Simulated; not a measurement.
**CH$_{6}$BNSi: molecular dynamics (part 1 of 3)**

- system: CH$_{6}$BNSi
- method: RKS revPBE/6-31G*

The geometry comes from this level: PBE0-D4/def2-TZVP. Figures and captions count atoms from 1; the log counts them from 0 in places.

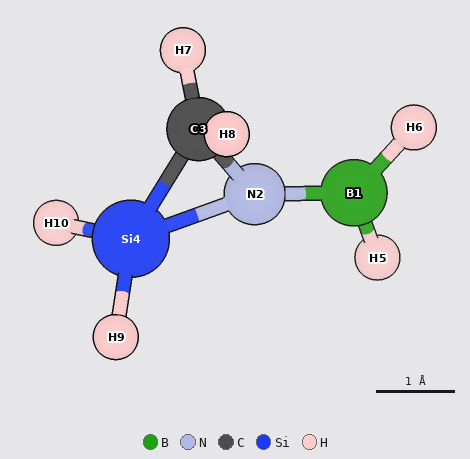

Fig. 1: The input geometry (ball-and-stick view, seen at a tilt; atoms are numbered from 1 in the order of the input).

Key numbers:

| quantity | value |
| --- | --- |
| outcome | finished |
| mean temperature over the second half | 551 K |
| trajectory | 50 steps, 25 fs |
| ensemble | nve |
| temperature in the input | 1000 K |
| time step | 0.5 fs |
| potential energy (last step) | −11174.3109 eV |
| SCF solution under orbital rotations (last step) | stable |
| largest force (length of the vector) (last step) | 3.430 eV/Å |
| dipole moment (last step) | 2.78 D |
| hardware | 2 threads of AMD EPYC, 23 GiB of memory available, shared host |
| wall time | 52 s (CPU time 98 s) |
| peak memory | 0.13 GiB |

Remarks:

So short a trajectory is not equilibrated.

Input:
```yaml
crystal:
  periodic: [false, false, false]
  atoms:
    - {symbol: B, position_ang: [-1.356037, 0.256417, -1.050352]}
    - {symbol: N, position_ang: [-0.250217, 0.123804, -0.224594]}
    - {symbol: C, position_ang: [0.336022, -1.002359, 0.544631]}
    - {symbol: Si, position_ang: [1.153241, 0.641875, 0.611100]}
    - {symbol: H, position_ang: [-1.579860, 1.325836, -1.543590]}
    - {symbol: H, position_ang: [-2.062007, -0.692360, -1.254059]}
    - {symbol: H, position_ang: [0.754002, -1.805926, -0.058082]}
    - {symbol: H, position_ang: [-0.267090, -1.356657, 1.377946]}
    - {symbol: H, position_ang: [0.982808, 1.534909, 1.777003]}
    - {symbol: H, position_ang: [2.372139, 0.923361, -0.176901]}
basis:
  gaussian: {orbitals: "6-31G*"}
hamiltonian: {xc: {name: revPBE}}
md: {timestep: 0.5 fs, n_steps: 50, ensemble: nve, temperature: 1000, initial_velocities: maxwell_boltzmann, seed: 193}
```

Launched with:
```bash
dft run in.yaml --threads 2 --pin off --events-out ev --progress --plain --max-ram 4352MiB
```

The program's output:
```
Functional definition: revPBE
  name "revPBE"
  cite "Zhang & Yang, Phys. Rev. Lett. 80, 890 (1998) doi:10.1103/PhysRevLett.80.890"
  cite "Perdew, Burke & Ernzerhof, Phys. Rev. Lett. 77, 3865 (1996) doi:10.1103/PhysRevLett.77.3865"
  parameter kappa = 1.245
  parameter beta = 0.06672455060314922
  exchange = pbe_x(kappa = kappa, mu = beta*pi^2/3)
  correlation = pbe_c(beta = beta)
958 factors; their error is unknown
mean field evaluation 1: about -11166.3608 eV, gradient 6.0e1 eV
mean field evaluation 2: about -11126.6281 eV, gradient 1.3e2 eV
mean field evaluation 4: about -11174.8238 eV, gradient 9.8e0 eV
mean field evaluation 8: about -11175.0530 eV, gradient 1.3e-1 eV
mean field evaluation 16: about -11174.9732 eV, gradient 1.1e-4 eV
mean field -11174.97320192 eV, -410.6726905018 hartree, gradient 1.1e-5 eV, S^2 0.000000; 0 other end points of the search recorded, 0 dependent functions left out
the calculation of the forces begins
reference -11174.97324402 eV, -410.6726920489 hartree; 19, 19 occupied and 57, 57 virtual orbitals, 958 factors
md step     0: t =     0.00 fs  T =  1000.0 K  F+E_penalty+E_count = -11174.97320192 eV  E_kin = 1.034080 eV  conserved = -11173.93912193 eV  (27 SCF iters)
these checks for a lower state are left out or cut short: starts, cluster_reference, orbital_swaps, neighbouring_geometries, increment
958 factors; their error is unknown
mean field -11174.94576638 eV, -410.6716822641 hartree, gradient 2.4e-5 eV, S^2 0.000000; 0 other end points of the search recorded, 0 dependent functions left out
the calculation of the forces begins
reference -11174.94580841 eV, -410.6716838086 hartree; 19, 19 occupied and 57, 57 virtual orbitals, 958 factors
md step     1: t =     0.50 fs  T =   974.1 K  F+E_penalty+E_count = -11174.94576638 eV  E_kin = 1.007297 eV  conserved = -11173.93846895 eV  (29 SCF iters)
[... from here on the SCF iterations and repeated set-up lines of each step are left out, up to the last step ...]
md step     2: t =     1.00 fs  T =   908.9 K  F+E_penalty+E_count = -11174.87721396 eV  E_kin = 0.939849 eV  conserved = -11173.93736504 eV  (29 SCF iters)
md step     3: t =     1.50 fs  T =   819.4 K  F+E_penalty+E_count = -11174.78359814 eV  E_kin = 0.847375 eV  conserved = -11173.93622301 eV  (29 SCF iters)
md step     4: t =     2.00 fs  T =   722.3 K  F+E_penalty+E_count = -11174.68225301 eV  E_kin = 0.746928 eV  conserved = -11173.93532457 eV  (28 SCF iters)
md step     5: t =     2.50 fs  T =   631.0 K  F+E_penalty+E_count = -11174.58729454 eV  E_kin = 0.652511 eV  conserved = -11173.93478329 eV  (29 SCF iters)
md step     6: t =     3.00 fs  T =   554.1 K  F+E_penalty+E_count = -11174.50759633 eV  E_kin = 0.573016 eV  conserved = -11173.93458049 eV  (29 SCF iters)
md step     7: t =     3.50 fs  T =   495.3 K  F+E_penalty+E_count = -11174.44680757 eV  E_kin = 0.512175 eV  conserved = -11173.93463235 eV  (29 SCF iters)
md step     8: t =     4.00 fs  T =   454.1 K  F+E_penalty+E_count = -11174.40446514 eV  E_kin = 0.469612 eV  conserved = -11173.93485299 eV  (31 SCF iters)
md step     9: t =     4.50 fs  T =   427.5 K  F+E_penalty+E_count = -11174.37726966 eV  E_kin = 0.442079 eV  conserved = -11173.93519034 eV  (30 SCF iters)
md step    10: t =     5.00 fs  T =   410.4 K  F+E_penalty+E_count = -11174.35997638 eV  E_kin = 0.424353 eV  conserved = -11173.93562339 eV  (30 SCF iters)
md step    11: t =     5.50 fs  T =   396.3 K  F+E_penalty+E_count = -11174.34591970 eV  E_kin = 0.409800 eV  conserved = -11173.93612010 eV  (31 SCF iters)
md step    12: t =     6.00 fs  T =   378.3 K  F+E_penalty+E_count = -11174.32777366 eV  E_kin = 0.391202 eV  conserved = -11173.93657145 eV  (31 SCF iters)
md step    13: t =     6.50 fs  T =   350.7 K  F+E_penalty+E_count = -11174.29945454 eV  E_kin = 0.362703 eV  conserved = -11173.93675135 eV  (32 SCF iters)
md step    14: t =     7.00 fs  T =   312.6 K  F+E_penalty+E_count = -11174.25959550 eV  E_kin = 0.323206 eV  conserved = -11173.93638911 eV  (31 SCF iters)
md step    15: t =     7.50 fs  T =   270.7 K  F+E_penalty+E_count = -11174.21530030 eV  E_kin = 0.279883 eV  conserved = -11173.93541769 eV  (31 SCF iters)
md step    16: t =     8.00 fs  T =   240.1 K  F+E_penalty+E_count = -11174.18250368 eV  E_kin = 0.248249 eV  conserved = -11173.93425497 eV  (32 SCF iters)
md step    17: t =     8.50 fs  T =   237.4 K  F+E_penalty+E_count = -11174.17923108 eV  E_kin = 0.245521 eV  conserved = -11173.93371054 eV  (31 SCF iters)
md step    18: t =     9.00 fs  T =   270.2 K  F+E_penalty+E_count = -11174.21369388 eV  E_kin = 0.279378 eV  conserved = -11173.93431549 eV  (28 SCF iters)
md step    19: t =     9.50 fs  T =   329.8 K  F+E_penalty+E_count = -11174.27680984 eV  E_kin = 0.341081 eV  conserved = -11173.93572926 eV  (30 SCF iters)
md step    20: t =    10.00 fs  T =   396.7 K  F+E_penalty+E_count = -11174.34719789 eV  E_kin = 0.410178 eV  conserved = -11173.93702007 eV  (30 SCF iters)
md step    21: t =    10.50 fs  T =   451.8 K  F+E_penalty+E_count = -11174.40472584 eV  E_kin = 0.467238 eV  conserved = -11173.93748821 eV  (31 SCF iters)
md step    22: t =    11.00 fs  T =   487.3 K  F+E_penalty+E_count = -11174.44106513 eV  E_kin = 0.503956 eV  conserved = -11173.93710922 eV  (31 SCF iters)
md step    23: t =    11.50 fs  T =   506.9 K  F+E_penalty+E_count = -11174.46054897 eV  E_kin = 0.524190 eV  conserved = -11173.93635936 eV  (32 SCF iters)
md step    24: t =    12.00 fs  T =   520.0 K  F+E_penalty+E_count = -11174.47347151 eV  E_kin = 0.537694 eV  conserved = -11173.93577735 eV  (30 SCF iters)
md step    25: t =    12.50 fs  T =   534.3 K  F+E_penalty+E_count = -11174.48816787 eV  E_kin = 0.552549 eV  conserved = -11173.93561881 eV  (30 SCF iters)
md step    26: t =    13.00 fs  T =   552.5 K  F+E_penalty+E_count = -11174.50706230 eV  E_kin = 0.571278 eV  conserved = -11173.93578395 eV  (28 SCF iters)
md step    27: t =    13.50 fs  T =   572.4 K  F+E_penalty+E_count = -11174.52787894 eV  E_kin = 0.591878 eV  conserved = -11173.93600086 eV  (31 SCF iters)
md step    28: t =    14.00 fs  T =   591.2 K  F+E_penalty+E_count = -11174.54746046 eV  E_kin = 0.611389 eV  conserved = -11173.93607185 eV  (31 SCF iters)
md step    29: t =    14.50 fs  T =   608.0 K  F+E_penalty+E_count = -11174.56466596 eV  E_kin = 0.628680 eV  conserved = -11173.93598557 eV  (31 SCF iters)
md step    30: t =    15.00 fs  T =   623.5 K  F+E_penalty+E_count = -11174.58060339 eV  E_kin = 0.644728 eV  conserved = -11173.93587532 eV  (31 SCF iters)
md step    31: t =    15.50 fs  T =   639.1 K  F+E_penalty+E_count = -11174.59673377 eV  E_kin = 0.660831 eV  conserved = -11173.93590302 eV  (30 SCF iters)
md step    32: t =    16.00 fs  T =   654.1 K  F+E_penalty+E_count = -11174.61252976 eV  E_kin = 0.676374 eV  conserved = -11173.93615579 eV  (30 SCF iters)
md step    33: t =    16.50 fs  T =   665.0 K  F+E_penalty+E_count = -11174.62425291 eV  E_kin = 0.687664 eV  conserved = -11173.93658845 eV  (30 SCF iters)
md step    34: t =    17.00 fs  T =   666.0 K  F+E_penalty+E_count = -11174.62572951 eV  E_kin = 0.688711 eV  conserved = -11173.93701836 eV  (31 SCF iters)
md step    35: t =    17.50 fs  T =   651.8 K  F+E_penalty+E_count = -11174.61120132 eV  E_kin = 0.674031 eV  conserved = -11173.93717014 eV  (31 SCF iters)
md step    36: t =    18.00 fs  T =   621.5 K  F+E_penalty+E_count = -11174.57944475 eV  E_kin = 0.642641 eV  conserved = -11173.93680328 eV  (31 SCF iters)
md step    37: t =    18.50 fs  T =   581.4 K  F+E_penalty+E_count = -11174.53711793 eV  E_kin = 0.601195 eV  conserved = -11173.93592285 eV  (28 SCF iters)
md step    38: t =    19.00 fs  T =   544.7 K  F+E_penalty+E_count = -11174.49824738 eV  E_kin = 0.563311 eV  conserved = -11173.93493604 eV  (32 SCF iters)
md step    39: t =    19.50 fs  T =   525.5 K  F+E_penalty+E_count = -11174.47786996 eV  E_kin = 0.543380 eV  conserved = -11173.93448959 eV  (33 SCF iters)
md step    40: t =    20.00 fs  T =   529.5 K  F+E_penalty+E_count = -11174.48250922 eV  E_kin = 0.547547 eV  conserved = -11173.93496257 eV  (32 SCF iters)
md step    41: t =    20.50 fs  T =   549.9 K  F+E_penalty+E_count = -11174.50476020 eV  E_kin = 0.568666 eV  conserved = -11173.93609461 eV  (33 SCF iters)
md step    42: t =    21.00 fs  T =   570.5 K  F+E_penalty+E_count = -11174.52711530 eV  E_kin = 0.589917 eV  conserved = -11173.93719816 eV  (32 SCF iters)
md step    43: t =    21.50 fs  T =   574.8 K  F+E_penalty+E_count = -11174.53210896 eV  E_kin = 0.594420 eV  conserved = -11173.93768935 eV  (31 SCF iters)
md step    44: t =    22.00 fs  T =   554.9 K  F+E_penalty+E_count = -11174.51123720 eV  E_kin = 0.573838 eV  conserved = -11173.93739886 eV  (32 SCF iters)
md step    45: t =    22.50 fs  T =   513.8 K  F+E_penalty+E_count = -11174.46786280 eV  E_kin = 0.531318 eV  conserved = -11173.93654494 eV  (32 SCF iters)
md step    46: t =    23.00 fs  T =   462.8 K  F+E_penalty+E_count = -11174.41416571 eV  E_kin = 0.478608 eV  conserved = -11173.93555756 eV  (32 SCF iters)
md step    47: t =    23.50 fs  T =   415.7 K  F+E_penalty+E_count = -11174.36472285 eV  E_kin = 0.429860 eV  conserved = -11173.93486286 eV  (32 SCF iters)
md step    48: t =    24.00 fs  T =   382.3 K  F+E_penalty+E_count = -11174.33004714 eV  E_kin = 0.395371 eV  conserved = -11173.93467647 eV  (33 SCF iters)
md step    49: t =    24.50 fs  T =   365.8 K  F+E_penalty+E_count = -11174.31320707 eV  E_kin = 0.378292 eV  conserved = -11173.93491487 eV  (32 SCF iters)
these checks for a lower state are left out or cut short: starts, cluster_reference, orbital_swaps, neighbouring_geometries, increment
958 factors; their error is unknown
mean field -11174.31084338 eV, -410.6483492742 hartree, gradient 9.9e-6 eV, S^2 0.000000; 0 other end points of the search recorded, 0 dependent functions left out
the calculation of the forces begins
reference -11174.31088643 eV, -410.6483508564 hartree; 19, 19 occupied and 57, 57 virtual orbitals, 958 factors
958 factors; their error is unknown
mean field evaluation 416: about -11174.3946 eV, gradient 5.8e-1 eV
mean field -11174.31084338 eV, -410.6483492742 hartree, gradient 2.9e-5 eV, S^2 0.000000; 1 other end points of the search recorded, 0 dependent functions left out
the calculation of the forces begins
reference -11174.31088643 eV, -410.6483508564 hartree; 19, 19 occupied and 57, 57 virtual orbitals, 958 factors
md step    50: t =    25.00 fs  T =   363.2 K  F+E_penalty+E_count = -11174.31084338 eV  E_kin = 0.375537 eV  conserved = -11173.93530606 eV  (29 SCF iters)
```

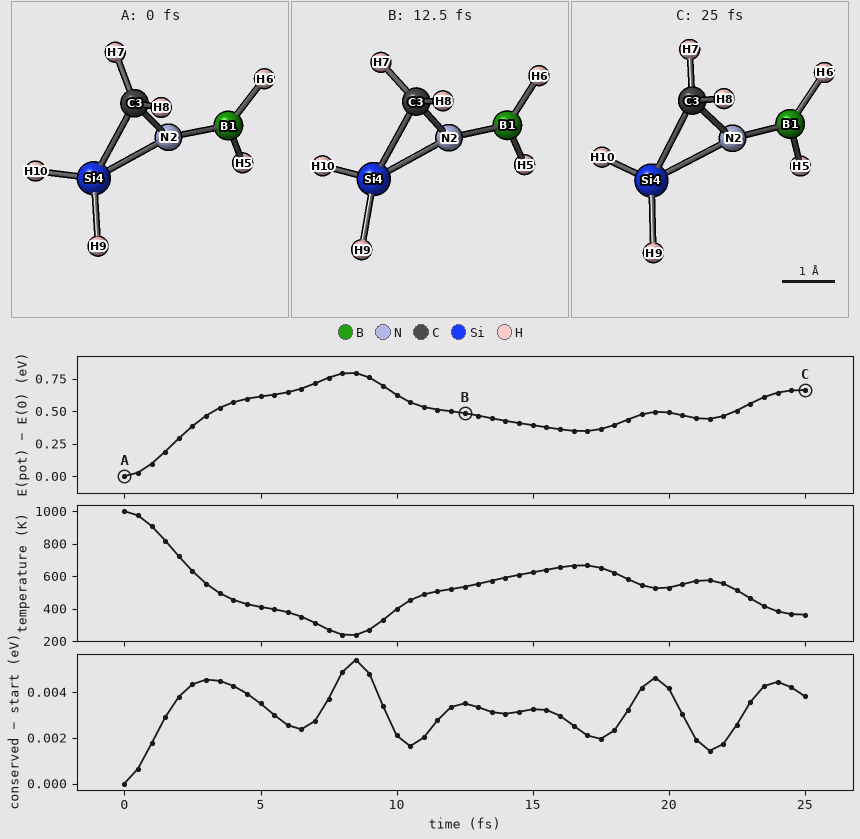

Fig. 2: Frames of the molecular dynamics (ball-and-stick, seen at a tilt) above the curves, on which the letters mark them. The trajectory kept here has 51 frames over 25 fs. The temperature starts at 1000 K, ranges from 237 to 1000 K and averages 551 K over the second half. The potential energy ends 0.662 eV above its first value. The conserved quantity stays within 0.0054 eV. After an unweighted best fit of the last frame on the first, the root-mean-square displacement is 0.18 Å.

```
Total energy: -11174.31088643 eV, -410.6483508564 hartree
Atom 0 at    -1.383185     0.254182    -1.123336 Å, force     0.625406     0.580225    -0.074169 eV/Å
Atom 1 at    -0.333947     0.121802    -0.185941 Å, force     1.058527    -0.269133     1.457440 eV/Å
Atom 2 at     0.378485    -1.079126     0.572579 Å, force    -3.026771     1.124648     1.157032 eV/Å
Atom 3 at     1.197104     0.682761     0.631226 Å, force    -2.314887    -1.618733    -0.667908 eV/Å
Atom 4 at    -1.537482     1.392368    -1.534904 Å, force    -0.146473    -0.160100     0.011409 eV/Å
Atom 5 at    -2.028034    -0.657660    -1.597955 Å, force     0.065391    -0.129987     0.359436 eV/Å
Atom 6 at     0.487544    -1.804687    -0.201603 Å, force     1.215137    -1.010871    -0.541850 eV/Å
Atom 7 at    -0.325719    -1.580032     1.410162 Å, force     1.552589     1.382362    -1.324383 eV/Å
Atom 8 at     1.070702     1.682912     1.773702 Å, force     0.279647    -0.403919    -0.323469 eV/Å
Atom 9 at     2.259528     0.723631    -0.375264 Å, force     0.691434     0.505509    -0.053537 eV/Å
Dipole moment:     0.461124     0.010266     0.351111 e Å
```

Trajectory as extended XYZ (Å, eV, eV/Å), 44 of the 51 frames kept, from step=0 to step=50:
```
10
Properties=species:S:1:pos:R:3:forces:R:3 step=0 time_fs=0.0 energy=-11174.97320 temperature=1000.0
B    -1.3560    0.2564   -1.0504   -0.4581   0.0876  -0.3519
N    -0.2502    0.1238   -0.2246   -0.3429  -0.0562  -0.2266
C     0.3360   -1.0024    0.5446   -0.0193  -0.4264   0.1197
Si    1.1532    0.6419    0.6111    0.8355   0.6158   0.4010
H    -1.5799    1.3258   -1.5436   -0.0500   0.2367  -0.1099
H    -2.0620   -0.6924   -1.2541   -0.1512  -0.2133  -0.0409
H     0.7540   -1.8059   -0.0581    0.1569  -0.3309  -0.2065
H    -0.2671   -1.3567    1.3779   -0.2169  -0.1663   0.3193
H     0.9828    1.5349    1.7770   -0.0211   0.1899   0.2506
H     2.3721    0.9234   -0.1769    0.2671   0.0630  -0.1549
10
Properties=species:S:1:pos:R:3:forces:R:3 step=1 time_fs=0.5 energy=-11174.94577 temperature=974.1
B    -1.3488    0.2588   -1.0483   -0.8095  -0.4094  -0.4148
N    -0.2527    0.1226   -0.2226   -0.0937  -0.0312  -0.1622
C     0.3335   -1.0019    0.5396   -0.5157  -0.4089   1.0770
Si    1.1513    0.6408    0.6106    1.0831   0.7549   0.3455
H    -1.5858    1.3077   -1.5383   -0.0826   0.6347  -0.2608
H    -2.0610   -0.6937   -1.2539   -0.0485  -0.1195  -0.0148
H     0.7882   -1.7866   -0.0445    0.1569  -0.6183  -0.3957
H    -0.2848   -1.3570    1.3964    0.2922   0.0195  -0.3681
H     1.0071    1.5429    1.7722   -0.0754   0.1854   0.2662
H     2.3771    0.9301   -0.1850    0.0932  -0.0072  -0.0723
10
Properties=species:S:1:pos:R:3:forces:R:3 step=2 time_fs=1.0 energy=-11174.87721 temperature=908.9
B    -1.3417    0.2611   -1.0464   -1.1535  -0.8864  -0.4839
N    -0.2553    0.1214   -0.2207    0.1604  -0.0070  -0.0902
C     0.3308   -1.0014    0.5347   -0.8973  -0.4216   1.8444
Si    1.1495    0.6398    0.6102    1.3161   0.9035   0.3096
H    -1.5920    1.2910   -1.5337   -0.1220   1.0166  -0.4077
H    -2.0600   -0.6953   -1.2538    0.0521  -0.0283   0.0100
H     0.8228   -1.7688   -0.0318    0.1321  -0.8210  -0.5208
H    -0.3017   -1.3572    1.4139    0.7133   0.1535  -0.9337
H     1.0312    1.5513    1.7681   -0.1266   0.1681   0.2645
H     2.3823    0.9368   -0.1934   -0.0745  -0.0774   0.0079
```
